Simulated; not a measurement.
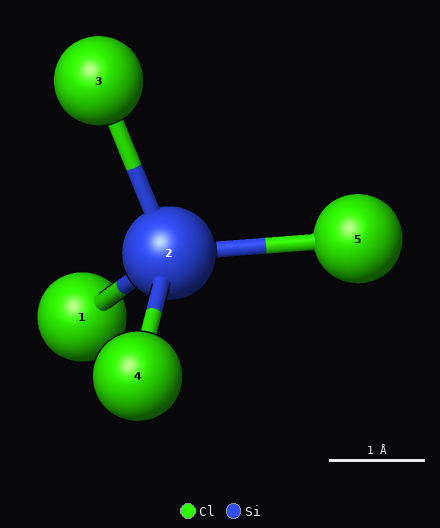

*The input geometry (ball-and-stick view, seen at a tilt; atoms are numbered from 1 in the order of the input).*

Bond lengths as drawn: Cl–Si 2.02 Å.

Run report: SiCl$_{4}$, single-point calculation

SiCl$_{4}$, computed with RKS B3LYP-D4/def2-TZVPP.

The geometry comes from this level: PBE0-D4/def2-TZVP.

## Input
```yaml
crystal:
  periodic: [false, false, false]
  atoms:
    - {symbol: Cl, position_ang: [-0.456507, 0.106913, 0.991288]}
    - {symbol: Si, position_ang: [0.401214, -0.077030, -0.830140]}
    - {symbol: Cl, position_ang: [1.630683, -1.681520, -0.836984]}
    - {symbol: Cl, position_ang: [-1.036157, -0.323507, -2.229867]}
    - {symbol: Cl, position_ang: [1.466652, 1.590008, -1.244683]}
basis:
  gaussian: {orbitals: def2-TZVPP}
hamiltonian: {xc: {name: B3LYP}, dispersion: d4}
```

Run as:
```bash
dft run in.yaml --threads 8 --pin off --events-out ev --progress --plain --max-ram 19148MiB
```

## Log
```
Functional definition: B3LYP
  name "B3LYP"
  cite "Stephens, Devlin, Chabalowski & Frisch, J. Phys. Chem. 98, 11623 (1994) doi:10.1021/j100096a001"
  cite "Becke, Phys. Rev. A 38, 3098 (1988) doi:10.1103/PhysRevA.38.3098"
  cite "Lee, Yang & Parr, Phys. Rev. B 37, 785 (1988) doi:10.1103/PhysRevB.37.785"
  cite "Vosko, Wilk & Nusair, Can. J. Phys. 58, 1200 (1980) doi:10.1139/p80-159"
  parameter a0 = 0.2
  parameter ax = 0.72
  parameter ac = 0.81
  exchange = (1 - a0 - ax)*slater_x + ax*b88_x + a0*exact_x
  correlation = (1 - ac)*vwn_rpa_c + ac*lyp_c
1543 factors; their error is unknown
mean field evaluation 1: about -57976.7817 eV, gradient 2.0e1 eV
mean field evaluation 2: about -57976.9921 eV, gradient 1.9e1 eV
mean field evaluation 4: about -57977.5921 eV, gradient 1.1e0 eV
mean field evaluation 8: about -57977.6970 eV, gradient 1.0e-1 eV
mean field -57977.69703030 eV, -2130.6410671692 hartree, gradient 2.4e-5 eV, S^2 0.000000; 0 other end points of the search recorded, 0 dependent functions left out
reference -57977.69731094 eV, -2130.6410774825 hartree; 41, 41 occupied and 169, 169 virtual orbitals, 1543 factors
Total energy: -57978.14659655 eV, -2130.6575884238 hartree
```

## Key numbers

| quantity | value |
| --- | --- |
| outcome | converged |
| total energy | −57978.1466 eV |
| mean-field energy | −57977.6973 eV |
| dispersion energy | −0.4493 eV |
| SCF solution under orbital rotations | stable |
| hardware | 8 threads of Arm Neoverse V2, 23 GiB of memory available, shared host |
| wall time | 2.5 s (CPU time 9.8 s) |
| peak memory | 0.59 GiB |
